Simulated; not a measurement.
# Ti on the Ge site in Ge₃N₄: how the atoms around it move

Ti on the Ge site in Ge₃N₄, a crystal with space group P6₃/m: charge state −1, in a supercell of 56 atoms whose total spin moment was set to 1 μB. The atoms were relaxed with PBEsol.

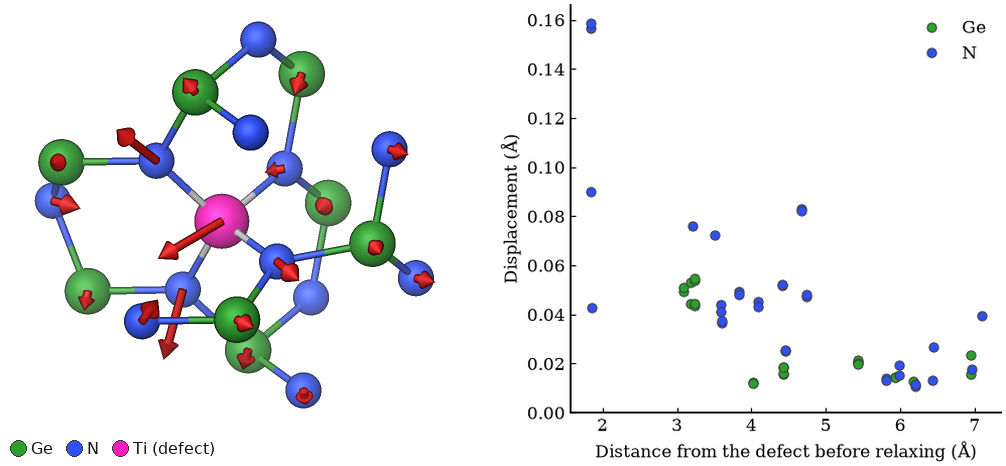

Left: the surroundings of the defect before relaxing, with arrows 9 times as long as the displacements. Right: how far each other atom moves.

The nearest neighbours of the Ti atom are four N. Their distance from it grows from 1.84 to 1.94 Å on average. They don't all do so alike: afterwards they lie between 1.92 and 1.99 Å away. Ti itself leaves the site's centre by 0.17 Å. The largest displacement of another atom is 0.16 Å; beyond 4.0 Å, half the shortest distance between a defect and its periodic image, no atom moves by more than 0.09 Å.

Cost of the run (relaxation of atoms, PBEsol, spin-polarised, TiGe23N32, 56 atoms, charge -1, k-mesh 1×1×1, cutoff 420 eV): 3.1 min of wall time on 4 threads of Arm Neoverse V1, shared host.
